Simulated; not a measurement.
**MoS₂: single-point calculation**

- system: MoS₂ (slab, 3 atoms in the cell)
- method: DFT PBE, scalar-relativistic, plane waves, PAW; levels and slopes on a dense k mesh at the converged density, no spin polarisation

The structure derives from an entry of the Crystallography Open Database. Figures and captions count atoms from 1; the log counts them from 0 in places.

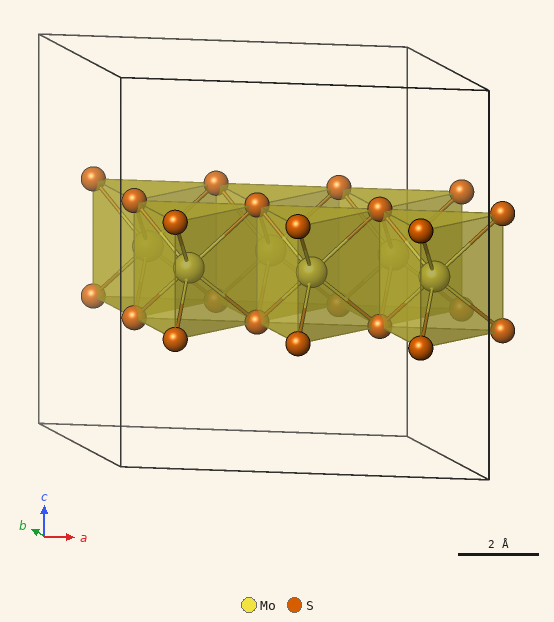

The structure (polyhedral view of the 3 × 2 repeat of the cell, with the vacuum cut short, seen slightly off an axis; polyhedra are completed across the faces of the cell).

## Input
```yaml
crystal:
  lattice:
    - [3.1610016, 0.0, 0.0]
    - [-1.5805008, 2.73750769, 0.0]
    - [0.0, 0.0, 16.012275]
  atoms:
    - { symbol: Mo, position: [0.66666667, 0.33333333, 0.5] }
    - { symbol: S, position: [0.33333333, 0.66666667, 0.40593857] }
    - { symbol: S, position: [0.33333333, 0.66666667, 0.59406143] }
basis:
  ecutwfc: 420
kpoints:
  mp_grid: { grid: [24, 24, 1] }
hamiltonian:
  xc: pbe
scf:
  occupations: { method: gaussian, width: 0.05 }
output:
  forces: true
  eigenvalues: true
  eigenstates:
    nscf_kmesh: { grid: [72, 72, 1] }
    top_band: c6
    de_dk: true
    localisation: true
checkpoint:
  write: ck
  compress: false
  write_wavefunctions: false
  write_every: 100000
```

Launch command:
```bash
dft run input.yaml --threads 1 --pin off --max-ram 3072MiB --backend cpu --events-out ev --progress --plain --runs-dir out
```

## What the program printed
```
Engine: dft, x86_64-unknown-linux-gnu
Pseudopotentials: kind: paw
Pseudopotential: Mo, paw, valence charge 14, recommended cutoff 420 eV (normal), Mo.paw
Pseudopotential: S, paw, valence charge 6, recommended cutoff 420 eV (normal), S.paw
Functional definition: PBE
  parameter kappa = 0.804
  parameter beta = 0.06672455060314922
  exchange = pbe_x(kappa = kappa, mu = beta*pi^2/3)
  correlation = pbe_c(beta = beta)
Crystal: 3 atoms, lattice volume = 138.558 Å³
Basis set: ecut = 420 eV, 2681 PW (Γ), exchange–correlation on 48×48×216 points (8 copies of the dense FFT grid, shifted against one another)
Bands: 17, of which v1, the nominal top of the filled ones, is band 13 counted from 1 (12 counted from 0)
Symmetry: 12 space group operations
Space group: P-6m2 (ITA 187), of the structure as read, at distance tolerance 5.2e-5 Å
k-points: 61 of 576 (time reversal used)
Non-local potential: Mo, projectors of the file, l = 0: 3, l = 1: 2, l = 2: 2, l = 3: 1
Non-local potential: S, projectors of the file, l = 0: 2, l = 1: 2, l = 2: 2
PAW form: soft (Blöchl's): semilocal exchange-correlation on the pseudo side does not see the compensation charge
PAW one-centre angular grid: Mo, 590 points (default); XC on 64 Gauss nodes
PAW one-centre angular grid: S, 110 points (default); XC on 64 Gauss nodes
Initial density: superposition of atomic densities (neutral atoms: chi_scale 0, normalization atom), corrected by the library's trained network
Initial wavefunctions: pseudopotential atomic-orbital guess
Functional: x = pbe(κ = 0.804, μ = 0.2195149727645171), c = pbe(β = 0.06672455060314922)
SCF iter   1: F=—  HF=-6762.721695 eV  |F-HF|=—  |Δ(HF+E_count)|=         —  Δρ=3.67e-3  dr2=1.10e-2  ethr=1.77e-3  ⟨swp⟩=9.4  Hψ=7477  notcnv=0
preconditioner: auto → none  [insulator: Δε(μ)=1.375 eV  Ē_g=8.324 eV  σ=0.050 eV  W_gap=1.00  n_scr=10 (ndim 8)  ℏωp=13.4 eV  f_vac=0.595  D(μ)=0.00/eV (n_scr^D=0)  ε∞_Penn≈3.6]
SCF iter   2: F=—  HF=-6762.730582 eV  |F-HF|=—  |Δ(HF+E_count)|=   8.89e-3  Δρ=3.27e-3  dr2=3.36e-2  ethr=4.23e-5  ⟨swp⟩=2.7  Hψ=2695  notcnv=0
SCF iter   3: F=—  HF=-6762.727158 eV  |F-HF|=—  |Δ(HF+E_count)|=   3.42e-3  Δρ=1.60e-3  dr2=3.10e-3  ethr=4.23e-5  ⟨swp⟩=2.0  Hψ=1704  notcnv=0
SCF iter   4: F=—  HF=-6762.728649 eV  |F-HF|=—  |Δ(HF+E_count)|=   1.49e-3  Δρ=3.45e-4  dr2=7.35e-5  ethr=1.19e-5  ⟨swp⟩=2.4  Hψ=1411  notcnv=0
SCF iter   5: F=—  HF=-6762.728774 eV  |F-HF|=—  |Δ(HF+E_count)|=   1.25e-4  Δρ=5.45e-5  dr2=1.48e-6  ethr=2.83e-7  ⟨swp⟩=2.6  Hψ=1981  notcnv=0
SCF iter   6: F=—  HF=-6762.728779 eV  |F-HF|=—  |Δ(HF+E_count)|=   4.62e-6  Δρ=1.04e-5  dr2=5.53e-8  ethr=5.70e-9  ⟨swp⟩=2.1  Hψ=1771  notcnv=0
SCF iter   7: F=—  HF=-6762.728779 eV  |F-HF|=—  |Δ(HF+E_count)|=   2.31e-7  Δρ=1.42e-6  dr2=1.61e-9  ethr=2.13e-10  ⟨swp⟩=2.7  Hψ=2051  notcnv=0
SCF iter   8: F=—  HF=-6762.728779 eV  |F-HF|=—  |Δ(HF+E_count)|=   3.53e-8  Δρ=3.04e-7  dr2=9.59e-11  ethr=6.18e-12  ⟨swp⟩=2.7  Hψ=1888  notcnv=0
SCF iter   9: F=-6762.728779 eV  HF=-6762.728779 eV  |F-HF|=1.09e-11  |Δ(HF+E_count)|=  6.04e-10  Δρ=4.17e-8  dr2=1.62e-12  ethr=1.00e-12  ⟨swp⟩=9.0  Hψ=6858  notcnv=0
SCF 1 converged in 9 iterations: F = -6762.728779 eV  dr2 = 1.62e-12
  greatest PAW one-centre occupation: 0.998 electrons in one spin orbital (limit 2), on the Mo atom at site 0 (counted from 0), in its partial waves of l = 0
```

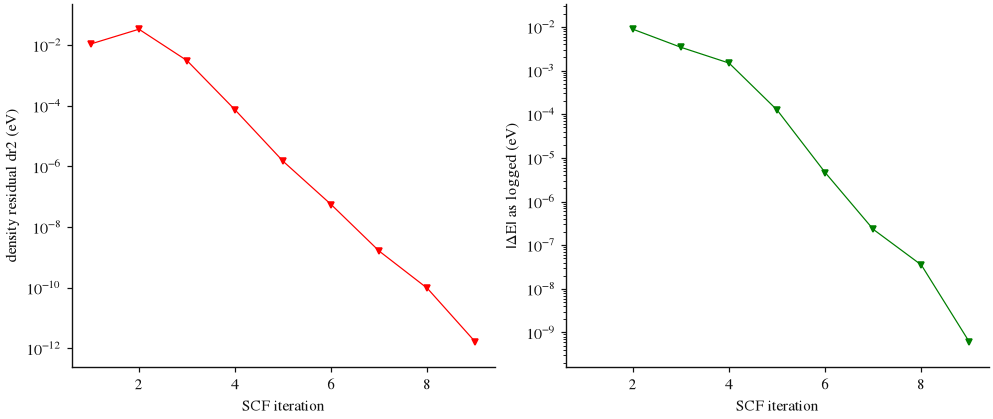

Convergence of the self-consistent field: density residual dr2 and size of the energy change against the SCF iteration. The residual comes down, with one marked jump up, by a factor of about 3, at step 2.

```
NSCF: frozen V_eff on 469 k-points
SCF converged after 9 iterations
Free energy (F): -6762.728779 eV
Harris-Foulkes:  -6762.728779 eV  (|F-HF|=1.09e-11)
Internal energy: -6762.728779 eV  (E = F + TS)
E sigma→0 (E₀):  -6762.728779 eV
Fermi energy:    1.141884 eV
--- Per-component energies (eV) ---
  E_band       = -416.631582
  E_kinetic    = 659.572163
  E_local      = -11917.040547  (includes V_loc(G=0)·N_el)
  E_nonlocal   = 199.420953
  E_hartree    = 5600.795365
  E_xc         = -379.639876
  E_vxc        = -406.490607  (∫ρ·V_xc dr)
  E_paw        = -4401.815841  (= ΣΔE_a)
  E_vpaw       = -153.684311  (= ΣTr[D̂ρ^β])
  E_aug_tail   = 0.000036  (compensation charges beyond the density's cutoff)
  E_ewald      = 3475.978968
  E_smearing   = -0.000000  (= −TS)
  E_closure    = -0.000000  (closes the sum)
  Σ components = -6762.728779   (vs F -6762.728779, Δ=0.00e0)
--- Forces (eV/Å), atoms counted from 1 ---
  atom   1  Mo    -0.00000000     0.00000000     0.00000000
  atom   2  S      0.00000000     0.00000000    -1.31147886
  atom   3  S     -0.00000000     0.00000000     1.31147886
  max |Σ_I F_I| component: 1.25e-16 eV/Å
--- Band table (eV; the first three rows and the last of 61) ---
  k-point 0: bands = ["-60.5367", "-34.7084", "-34.4899", "-34.4899", "-14.0705", "-12.5342", "-5.5584", "-2.6667", "-2.6667", "-1.4502", "-1.4502", "-1.3803", "0.4430", "3.1283", "3.1283", "3.5310", "3.5310"]
  k-point 1: bands = ["-60.5360", "-34.7069", "-34.4973", "-34.4916", "-14.0433", "-12.5248", "-5.5288", "-2.7246", "-2.6378", "-1.7421", "-1.4941", "-1.1221", "0.4283", "3.0880", "3.1807", "3.4492", "3.4970"]
  k-point 2: bands = ["-60.5339", "-34.7026", "-34.5187", "-34.4964", "-13.9630", "-12.4970", "-5.4436", "-2.8855", "-2.5523", "-2.0815", "-1.6173", "-0.8927", "0.3774", "2.9994", "3.2443", "3.3274", "3.4014"]
  k-point 60: bands = ["-60.4890", "-34.8066", "-34.7514", "-34.6113", "-11.8605", "-11.7299", "-5.4145", "-4.4530", "-3.9632", "-3.3990", "-2.6008", "-1.7740", "0.1976", "1.8420", "3.5922", "4.0673", "5.4434"]
```

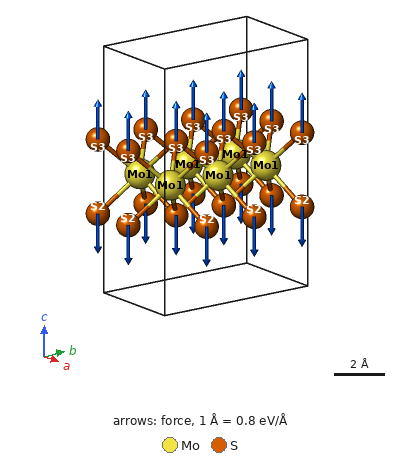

Forces on the atoms as blue arrows (ball-and-stick view of the 2 × 3 repeat of the cell, with the vacuum cut short, seen slightly off an axis; bonded neighbours outside the cell are drawn too; atoms are numbered from 1 in the order of the input). The largest act on S2, S3 (1.31 eV/Å). The geometry is not a stationary point of this energy.

## Summary

```json
{"quantity": "outcome", "value": "converged"}
{"quantity": "electrons treated", "value": "26"}
{"quantity": "free energy", "value": "−6762.7288 eV"}
{"quantity": "Fermi energy", "value": "1.142 eV"}
{"quantity": "gap on the k-point mesh", "value": "1.40 eV"}
{"quantity": "largest force (length of the vector)", "value": "1.311 eV/Å"}
{"quantity": "hardware", "value": "1 thread of AMD EPYC (Zen 5), 64 GiB of memory available, shared host"}
{"quantity": "wall time", "value": "44 s"}
{"quantity": "peak memory", "value": "0.94 GiB"}
```
